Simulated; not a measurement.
**AlSiH (singlet): RPA-PBE over a scan of the scale of all distances, cc-pVTZ**

Aim: run AlSiH (singlet) with these functionals over a scan of the scale of all distances, and hold them against the top wave-function level at the same points.

Method: cc-pVTZ, all electrons in the functionals, frozen cores in the correlation of double hybrids and RPA; program: unnamed code, Gaussian basis.

To be run: RPA-PBE, at 0.874; 1.000; 1.121; 1.326; 1.518; 1.747; 1.973; 2.399.

19 further runs of the same task are left out: 2 for a known fault of the program, 14 that didn't finish, 3 set aside as unsound or not needed.

## Step 1: The geometry

The geometry derives from a PBE0/def2-TZVP stationary point (not a proven minimum). All distances are scaled together.

3 atoms, charge 0, spin multiplicity 1.

Atoms are counted from 1 here; the program's logs count them from 0.

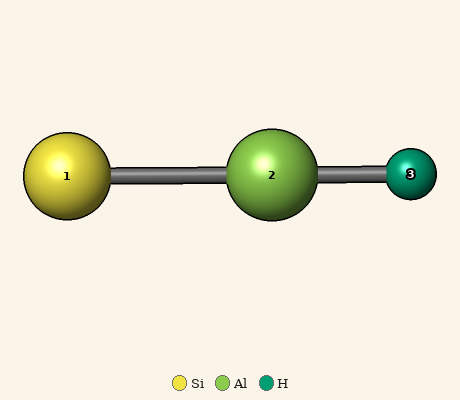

The geometry (silicon yellow, aluminium green, hydrogen teal); atoms are numbered from 1 in the order of the file.

No dispersion term is added.

The geometry shown and the zero of energy belong to the point 1.000. The yardstick, UCCSD(T), and other wave-function levels (R restricted, U unrestricted, valence and pair active spaces) come from earlier runs.

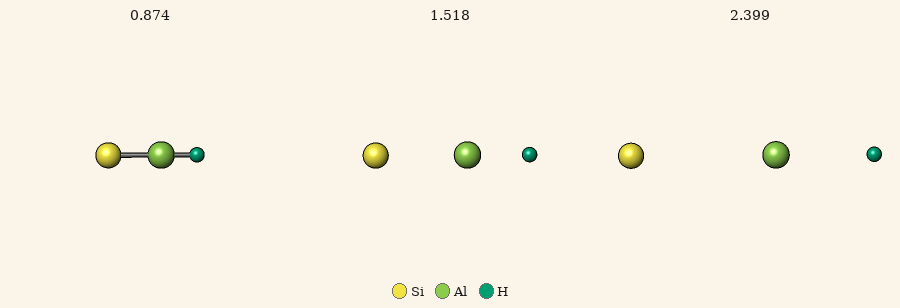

Three points of the scan; sticks are drawn by distance.

## Step 2: RPA-PBE, 0.874

in.yaml reads:

```yaml
crystal:
  periodic: [false, false, false]
  atoms:
    - {symbol: Si, position_ang: [0.000000, 0.000000, 1.836103]}
    - {symbol: Al, position_ang: [0.000000, 0.000000, -0.221121]}
    - {symbol: H, position_ang: [0.000000, 0.000000, -1.614982]}
basis:
  gaussian: {orbitals: cc-pVTZ}
magnetization: {spin_polarized: true, initial_magnetization: 0}
hamiltonian: {xc: {name: PBE}}
correlation: {method: rpa, electrons: outside_noble_gas}
```

The run is started by

```console
$ dft run in.yaml --threads 1 --pin off --events-out ev --progress --plain --max-ram 2393MiB
```

Standard output:

```text
Functional definition: PBE
  name "PBE"
  cite "Perdew, Burke & Ernzerhof, Phys. Rev. Lett. 77, 3865 (1996) doi:10.1103/PhysRevLett.77.3865"
  parent pbe
  parameter kappa = 0.804
  parameter beta = 0.06672455060314922
  exchange = pbe_x(kappa = kappa, mu = beta*pi^2/3)
  correlation = pbe_c(beta = beta)
502 factors; integrals over basis functions are off by at most 1.3e-3 eV
mean field evaluation 1: about -14477.3283 eV, gradient 1.2e1 eV
mean field evaluation 2: about -14477.3239 eV, gradient 1.2e1 eV
mean field evaluation 4: about -14478.3885 eV, gradient 5.2e0 eV
mean field evaluation 8: about -14478.6464 eV, gradient 1.9e0 eV
mean field evaluation 16: about -14478.6785 eV, gradient 9.9e-6 eV
mean field evaluation 32: about -14479.4257 eV, gradient 3.8e-5 eV
mean field evaluation 64: about -14478.6785 eV, gradient 2.4e-4 eV
mean field evaluation 96: about -14478.3680 eV, gradient 3.2e-3 eV
mean field evaluation 128: about -14478.6785 eV, gradient 1.1e-3 eV
mean field evaluation 160: about -14476.3581 eV, gradient 9.5e-1 eV
mean field evaluation 192: about -14478.1104 eV, gradient 1.2e1 eV
mean field evaluation 224: about -14479.2192 eV, gradient 4.1e0 eV
mean field -14479.42567416 eV, -532.1090790180 hartree, gradient 1.5e-6 eV, S^2 1.010406; 16 other end points of the search recorded, 0 dependent functions left out
10 core orbitals not correlated: weight in the atoms' cores, before any rotation towards them, 1.000 or more for the frozen orbitals, at most 0.000 for the correlated occupied ones
reference -14457.53281803 eV, -531.3045313948 hartree; 4, 4 occupied and 68, 68 virtual orbitals, 502 factors
Total energy: -14465.97923968 eV, -531.6149316655 hartree
```

Wall time 18 s (1 thread of Arm Neoverse V2, shared host).

From the report: ⟨S²⟩ of the determinant 1.010 (pure singlet: 0.00). The determinant is far from a pure spin state, so its energy mixes those of several spin states (harmless only where they are near-degenerate, as at dissociation).

## Step 3: RPA-PBE, 1.000

in.yaml reads:

```yaml
crystal:
  periodic: [false, false, false]
  atoms:
    - {symbol: Si, position_ang: [0.000000, 0.000000, 2.100805]}
    - {symbol: Al, position_ang: [0.000000, 0.000000, -0.252999]}
    - {symbol: H, position_ang: [0.000000, 0.000000, -1.847805]}
basis:
  gaussian: {orbitals: cc-pVTZ}
magnetization: {spin_polarized: true, initial_magnetization: 0}
hamiltonian: {xc: {name: PBE}}
correlation: {method: rpa, electrons: outside_noble_gas}
```

The command is unchanged.

Standard output:

```text
Functional definition: PBE
  name "PBE"
  cite "Perdew, Burke & Ernzerhof, Phys. Rev. Lett. 77, 3865 (1996) doi:10.1103/PhysRevLett.77.3865"
  parent pbe
  parameter kappa = 0.804
  parameter beta = 0.06672455060314922
  exchange = pbe_x(kappa = kappa, mu = beta*pi^2/3)
  correlation = pbe_c(beta = beta)
504 factors; integrals over basis functions are off by at most 1.5e-3 eV
mean field evaluation 1: about -14478.7293 eV, gradient 1.0e1 eV
mean field evaluation 2: about -14478.7225 eV, gradient 1.0e1 eV
mean field evaluation 4: about -14478.9218 eV, gradient 8.4e0 eV
mean field evaluation 8: about -14479.7662 eV, gradient 1.8e0 eV
mean field evaluation 16: about -14480.2466 eV, gradient 2.2e0 eV
mean field evaluation 32: about -14479.9539 eV, gradient 2.2e0 eV
mean field evaluation 64: about -14478.4349 eV, gradient 5.1e0 eV
mean field evaluation 96: about -14480.4839 eV, gradient 2.8e-6 eV
mean field evaluation 128: about -14479.6706 eV, gradient 3.0e0 eV
mean field evaluation 160: about -14472.5340 eV, gradient 1.3e1 eV
mean field -14480.48391541 eV, -532.1479686669 hartree, gradient 5.9e-6 eV, S^2 1.010368; 11 other end points of the search recorded, 0 dependent functions left out
10 core orbitals not correlated: weight in the atoms' cores, before any rotation towards them, 1.000 or more for the frozen orbitals, at most 0.000 for the correlated occupied ones
reference -14458.41487636 eV, -531.3369464408 hartree; 4, 4 occupied and 68, 68 virtual orbitals, 504 factors
Total energy: -14467.04241833 eV, -531.6540027600 hartree
```

It took 15 s on 1 thread of Arm Neoverse V2, shared host.

From the report: ⟨S²⟩ of the determinant 1.010 (pure singlet: 0.00). The determinant is far from a pure spin state, so its energy mixes those of several spin states (harmless only where they are near-degenerate, as at dissociation).

## Step 4: RPA-PBE, 1.121

in.yaml reads:

```yaml
crystal:
  periodic: [false, false, false]
  atoms:
    - {symbol: Si, position_ang: [0.000000, 0.000000, 2.355002]}
    - {symbol: Al, position_ang: [0.000000, 0.000000, -0.283612]}
    - {symbol: H, position_ang: [0.000000, 0.000000, -2.071390]}
basis:
  gaussian: {orbitals: cc-pVTZ}
magnetization: {spin_polarized: true, initial_magnetization: 0}
hamiltonian: {xc: {name: PBE}}
correlation: {method: rpa, electrons: outside_noble_gas}
```

Launched as before.

Standard output:

```text
Functional definition: PBE
  name "PBE"
  cite "Perdew, Burke & Ernzerhof, Phys. Rev. Lett. 77, 3865 (1996) doi:10.1103/PhysRevLett.77.3865"
  parent pbe
  parameter kappa = 0.804
  parameter beta = 0.06672455060314922
  exchange = pbe_x(kappa = kappa, mu = beta*pi^2/3)
  correlation = pbe_c(beta = beta)
506 factors; integrals over basis functions are off by at most 1.1e-3 eV
mean field evaluation 1: about -14478.4646 eV, gradient 9.7e0 eV
mean field evaluation 2: about -14478.4564 eV, gradient 9.7e0 eV
mean field evaluation 4: about -14478.0976 eV, gradient 1.0e1 eV
mean field evaluation 8: about -14479.4081 eV, gradient 1.7e0 eV
mean field evaluation 16: about -14479.4356 eV, gradient 1.1e-5 eV
mean field evaluation 32: about -14478.6545 eV, gradient 7.8e0 eV
mean field evaluation 64: about -14480.1051 eV, gradient 5.9e-6 eV
mean field evaluation 96: about -14480.1048 eV, gradient 2.5e-2 eV
mean field evaluation 128: about -14478.1731 eV, gradient 1.2e0 eV
mean field evaluation 160: about -14480.1050 eV, gradient 1.1e-1 eV
mean field evaluation 192: about -14472.8618 eV, gradient 1.3e1 eV
mean field -14480.10508001 eV, -532.1340467226 hartree, gradient 1.6e-6 eV, S^2 1.010426; 13 other end points of the search recorded, 0 dependent functions left out
10 core orbitals not correlated: weight in the atoms' cores, before any rotation towards them, 1.000 or more for the frozen orbitals, at most 0.000 for the correlated occupied ones
reference -14457.82985571 eV, -531.3154473283 hartree; 4, 4 occupied and 68, 68 virtual orbitals, 506 factors
Total energy: -14466.64994928 eV, -531.6395797885 hartree
```

Run time: 16 s. Hardware: 1 thread of Arm Neoverse V2, shared host.

From the report: ⟨S²⟩ of the determinant 1.010 (pure singlet: 0.00). The determinant is far from a pure spin state, so its energy mixes those of several spin states (harmless only where they are near-degenerate, as at dissociation).

From 1.000: +0.392 eV.

## Step 5: RPA-PBE, 1.326

in.yaml reads:

```yaml
crystal:
  periodic: [false, false, false]
  atoms:
    - {symbol: Si, position_ang: [0.000000, 0.000000, 2.785667]}
    - {symbol: Al, position_ang: [0.000000, 0.000000, -0.335477]}
    - {symbol: H, position_ang: [0.000000, 0.000000, -2.450190]}
basis:
  gaussian: {orbitals: cc-pVTZ}
magnetization: {spin_polarized: true, initial_magnetization: 0}
hamiltonian: {xc: {name: PBE}}
correlation: {method: rpa, electrons: outside_noble_gas}
```

Launched as before.

Standard output:

```text
Functional definition: PBE
  name "PBE"
  cite "Perdew, Burke & Ernzerhof, Phys. Rev. Lett. 77, 3865 (1996) doi:10.1103/PhysRevLett.77.3865"
  parent pbe
  parameter kappa = 0.804
  parameter beta = 0.06672455060314922
  exchange = pbe_x(kappa = kappa, mu = beta*pi^2/3)
  correlation = pbe_c(beta = beta)
504 factors; integrals over basis functions are off by at most 9.2e-4 eV
mean field evaluation 1: about -14476.8932 eV, gradient 9.7e0 eV
mean field evaluation 2: about -14476.8855 eV, gradient 9.7e0 eV
mean field evaluation 4: about -14475.5610 eV, gradient 1.3e1 eV
mean field evaluation 8: about -14477.9346 eV, gradient 2.4e0 eV
mean field evaluation 16: about -14477.9978 eV, gradient 1.7e-4 eV
mean field evaluation 32: about -14478.5853 eV, gradient 2.7e0 eV
mean field evaluation 64: about -14478.5710 eV, gradient 3.3e0 eV
mean field evaluation 96: about -14477.9978 eV, gradient 1.3e-2 eV
mean field evaluation 128: about -14477.7368 eV, gradient 4.5e-1 eV
mean field evaluation 160: about -14478.7097 eV, gradient 3.1e-1 eV
mean field evaluation 192: about -14478.5486 eV, gradient 1.7e0 eV
mean field evaluation 224: about -14477.9978 eV, gradient 3.1e-2 eV
mean field evaluation 256: about -14472.0807 eV, gradient 1.5e1 eV
mean field -14478.71492030 eV, -532.0829592955 hartree, gradient 2.5e-6 eV, S^2 1.010621; 16 other end points of the search recorded, 0 dependent functions left out
10 core orbitals not correlated: weight in the atoms' cores, before any rotation towards them, 1.000 or more for the frozen orbitals, at most 0.000 for the correlated occupied ones
reference -14456.31595387 eV, -531.2598124619 hartree; 4, 4 occupied and 68, 68 virtual orbitals, 504 factors
Total energy: -14465.26917511 eV, -531.5888372738 hartree
```

Wall time 20 s (1 thread of Arm Neoverse V2, shared host).

From the report: ⟨S²⟩ of the determinant 1.011 (pure singlet: 0.00). The determinant is far from a pure spin state, so its energy mixes those of several spin states (harmless only where they are near-degenerate, as at dissociation).

From 1.000: +1.773 eV.

(Part 1 of 2 ends here.)
